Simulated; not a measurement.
**Geometry relaxation of SiH4**

- system: SiH4
- method: RKS PBE0-D4/def2-TZVP

Figures and captions count atoms from 1; the log counts them from 0 in places.

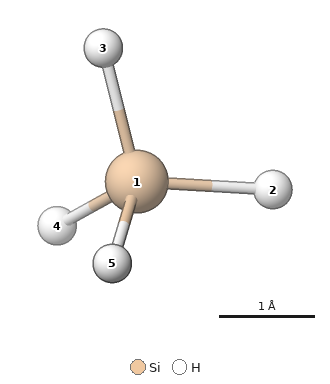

*The input geometry (ball-and-stick view, seen at a tilt; atoms are numbered from 1 in the order of the input).*

Bond lengths as drawn: H–Si 1.48 to 1.49 Å.

### Summary

| quantity | value |
| --- | --- |
| outcome | converged |
| total energy | −7939.1200 eV |
| mean-field energy | −7939.0854 eV |
| dispersion energy | −0.0346 eV |
| SCF solution under orbital rotations | stable |
| largest force (length of the vector) at the end | under 0.001 eV/Å |
| dipole moment | 0.00 D |
| hardware | 4 CPU threads, shared host |
| wall time | 0.8 s (CPU time 2.2 s) |
| peak memory | 0.89 GiB |

### Input
```yaml
crystal:
  periodic: [false, false, false]
  atoms:
    - {symbol: Si, position_ang: [3.658010, -1.481072, -0.547012]}
    - {symbol: H, position_ang: [2.402562, -2.206427, -0.860143]}
    - {symbol: H, position_ang: [3.698344, -1.150033, 0.899532]}
    - {symbol: H, position_ang: [4.822740, -2.341065, -0.883273]}
    - {symbol: H, position_ang: [3.727973, -0.231916, -1.346019]}
basis:
  gaussian: {orbitals: def2-TZVP}
hamiltonian: {xc: pbe0, dispersion: d4}
relax: {f_tol: 0.005, max_steps: 200}
```

Run as:
```bash
dft run in.yaml --threads 4 --pin off --events-out ev --progress --plain --max-ram 41984MiB --backend cpu
```

### Log
```
Functional definition: PBE0
  name "PBE0"
  cite "Adamo & Barone, J. Chem. Phys. 110, 6158 (1999) doi:10.1063/1.478522"
  cite "Perdew, Burke & Ernzerhof, Phys. Rev. Lett. 77, 3865 (1996) doi:10.1103/PhysRevLett.77.3865"
  parent pbe
  parameter a = 0.25
  parameter kappa = 0.804
  parameter beta = 0.06672455060314922
  exchange = (1 - a)*pbe_x(kappa = kappa, mu = beta*pi^2/3) + a*exact_x
  correlation = pbe_c(beta = beta)
444 factors; their error is unknown
mean field evaluation 1: about -7938.7875 eV, gradient 8.5e0 eV
mean field evaluation 2: about -7939.0061 eV, gradient 3.9e0 eV
mean field evaluation 4: about -7939.0509 eV, gradient 7.9e-2 eV
mean field evaluation 8: about -7939.0852 eV, gradient 4.4e-4 eV
mean field -7939.08520189 eV, -291.7559998642 hartree, gradient 1.8e-5 eV, S^2 0.000000; 0 other end points of the search recorded, 0 dependent functions left out
the calculation of the forces begins
reference -7939.08522819 eV, -291.7560008307 hartree; 9, 9 occupied and 52, 52 virtual orbitals, 444 factors
relax step   1: F+E_penalty+E_count = -7939.11978325 eV  Δ(F+E_penalty+E_count) = +0.000e0 eV  max|allowed force component| = 8.320e-2 eV/Å  Δτ_max = 0.0000 Å  (18 SCF iters, accepted)
these checks for a lower state are left out or cut short: starts, cluster_reference, orbital_swaps, neighbouring_geometries, increment
444 factors; their error is unknown
mean field evaluation 16: about -7939.0854 eV, gradient 2.6e-5 eV
mean field -7939.08538821 eV, -291.7560067112 hartree, gradient 2.6e-5 eV, S^2 0.000000; 0 other end points of the search recorded, 0 dependent functions left out
the calculation of the forces begins
reference -7939.08541451 eV, -291.7560076777 hartree; 9, 9 occupied and 52, 52 virtual orbitals, 444 factors
relax step   2: F+E_penalty+E_count = -7939.11996963 eV  Δ(F+E_penalty+E_count) = -1.864e-4 eV  max|allowed force component| = 8.158e-3 eV/Å  Δτ_max = 0.0046 Å  (17 SCF iters, accepted)
these checks for a lower state are left out or cut short: starts, cluster_reference, orbital_swaps, neighbouring_geometries, increment
444 factors; their error is unknown
mean field -7939.08540057 eV, -291.7560071657 hartree, gradient 3.3e-5 eV, S^2 0.000000; 0 other end points of the search recorded, 0 dependent functions left out
the calculation of the forces begins
reference -7939.08542687 eV, -291.7560081322 hartree; 9, 9 occupied and 52, 52 virtual orbitals, 444 factors
relax step   3: F+E_penalty+E_count = -7939.11998200 eV  Δ(F+E_penalty+E_count) = -1.237e-5 eV  max|allowed force component| = 1.220e-4 eV/Å  Δτ_max = 0.0011 Å  (14 SCF iters, accepted)
444 factors; their error is unknown
mean field evaluation 32: about -7939.0854 eV, gradient 2.9e-5 eV
```

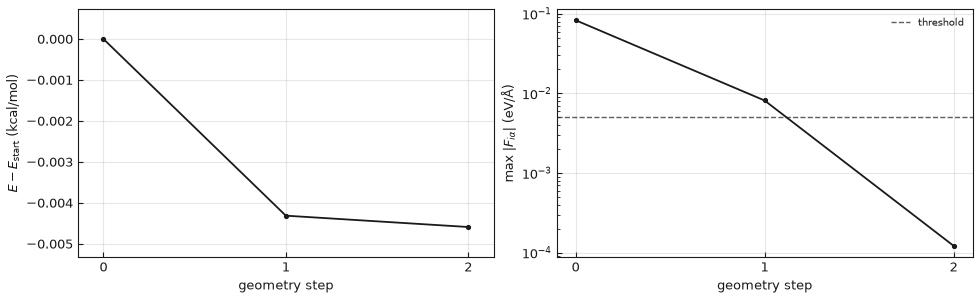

*Progress of the relaxation, step by step (the first geometry is step 0 here and step 1 in the log).*

After 2 geometry steps the energy has fallen by next to nothing (0.0 kcal/mol). The largest force component goes from 0.083 to 0.00012 eV/Å. Si1 moves most after the best rigid fit: 0.004 Å. By element the largest moves are Si 0.004 Å, H 0.003 Å. (Atoms are counted from 1 in the order of the input.)

```
mean field -7939.08540057 eV, -291.7560071657 hartree, gradient 3.3e-5 eV, S^2 0.000000; 1 other end points of the search recorded, 0 dependent functions left out
the calculation of the forces begins
reference -7939.08542687 eV, -291.7560081322 hartree; 9, 9 occupied and 52, 52 virtual orbitals, 444 factors
Total energy: -7939.12000830 eV, -291.7572789762 hartree
Atom 0 at     3.661938    -1.482106    -0.547384 Å, force    -0.000040     0.000011     0.000004 eV/Å
Atom 1 at     2.402972    -2.204660    -0.859417 Å, force     0.000017    -0.000052    -0.000021 eV/Å
Atom 2 at     3.695834    -1.148908     0.899087 Å, force     0.000071    -0.000031    -0.000038 eV/Å
Atom 3 at     4.823448    -2.343442    -0.884230 Å, force    -0.000119     0.000122     0.000048 eV/Å
Atom 4 at     3.725437    -0.231397    -1.344971 Å, force     0.000071    -0.000050     0.000007 eV/Å
Dipole moment:     0.000012    -0.000004    -0.000001 e Å
```

### Trajectory as extended XYZ (Å, eV, eV/Å), 3 frames, from step=1 to step=3
```
5
Properties=species:S:1:pos:R:3:forces:R:3 step=1 energy=-7939.11978
Si    3.6580   -1.4811   -0.5470    0.0832  -0.0202  -0.0071
H     2.4026   -2.2064   -0.8601   -0.0243  -0.0016  -0.0010
H     3.6983   -1.1500    0.8995   -0.0172   0.0070   0.0029
H     4.8227   -2.3411   -0.8833   -0.0245   0.0076   0.0028
H     3.7280   -0.2319   -1.3460   -0.0172   0.0072   0.0024
5
Properties=species:S:1:pos:R:3:forces:R:3 step=2 energy=-7939.11997
Si    3.6624   -1.4823   -0.5474    0.0075  -0.0010  -0.0003
H     2.4034   -2.2039   -0.8591   -0.0066  -0.0064  -0.0027
H     3.6951   -1.1486    0.8989    0.0036  -0.0010   0.0015
H     4.8240   -2.3443   -0.8846   -0.0081   0.0082   0.0032
H     3.7247   -0.2313   -1.3447    0.0037   0.0003  -0.0017
5
Properties=species:S:1:pos:R:3:forces:R:3 step=3 energy=-7939.11998
Si    3.6619   -1.4821   -0.5474    0.0000   0.0000   0.0000
H     2.4030   -2.2047   -0.8594    0.0000  -0.0001   0.0000
H     3.6958   -1.1489    0.8991    0.0001   0.0000   0.0000
H     4.8234   -2.3434   -0.8842   -0.0001   0.0001   0.0000
H     3.7254   -0.2314   -1.3450    0.0001  -0.0001   0.0000
```

Hardware: 4 threads of AMD EPYC 7R13. The machine was shared with other jobs. The program was a development build.
